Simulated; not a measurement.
# Bands of NiSb along high-symmetry lines

NiSb in the hexagonal space group P6₃/mmc, with a = 3.928 Å and c = 5.120 Å. These bands were taken from a PBE calculation with spin–orbit coupling by the program (a plane-wave cutoff of 420 eV and 12 × 12 × 8 k-points). Dots are the computed points. Zero is the Fermi level.

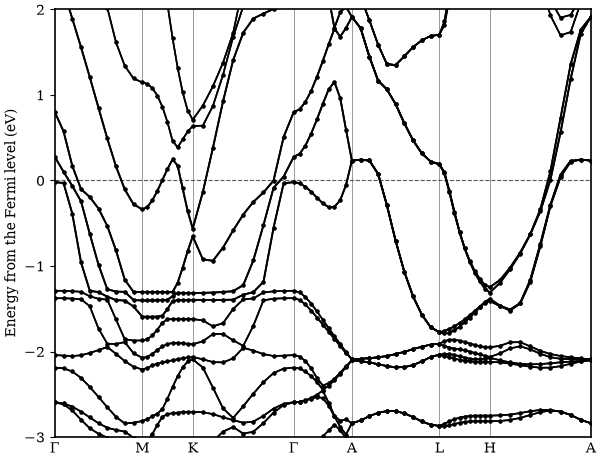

Four bands cross the Fermi level on these lines, each for both spins, so there is no gap. The lowest of them runs from −1.78 eV between L and H (about 10 % of the way from L) to 0.24 eV between A and H (about 10 % of the way from A). Another, higher up, runs from −1.77 eV at L to 1.15 eV between A and Γ (about 30 % of the way from A).

The run (SCF, bands and DOS, PBE, spin-orbit, NiSb, 4 atoms, k-mesh 12×12×8, cutoff 420 eV, dense mesh 18×18×12) took 9.8 min on 2 threads of Arm Neoverse V1, shared host.
